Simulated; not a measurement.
# PbTe: the dielectric function

PbTe, cubic, space group Fm3̄m (No. 225), a = 6.462 Å. The response was computed with PBEsol, from independent transitions between the bands, on a mesh of 8 × 8 × 8 k-points, with Gaussian lines of 0.17 eV full width.

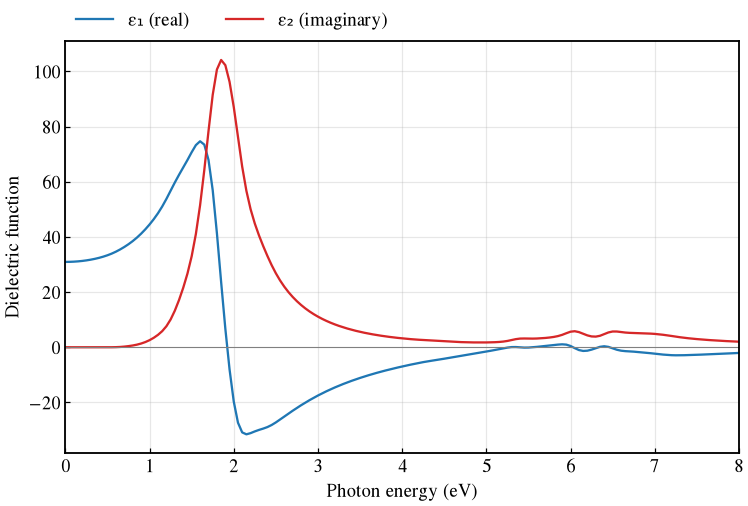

The curve of ε₁ starts from ε∞ = 30.95, which gives a refractive index of 5.56 for light well below the gap. ε₂ is largest at 1.9 eV, where it reaches 104. ε₁ first turns negative at 1.9 eV. The smallest vertical gap on the mesh is 0.66 eV.

Small bumps, above all near the onset, can be left over from the k-mesh. Local fields are left out. Two errors of the gap work against each other: PBEsol as a rule makes it too small, and leaving out spin–orbit coupling, which is sizeable for Pb and Te, as a rule makes it too large.

Cost of the run (SCF and optical response, PBEsol, TePb, 2 atoms, k-mesh 6×6×6, cutoff 420 eV, dense mesh 8×8×8): 23 s of wall time on 4 threads of Arm Neoverse V2, shared host.
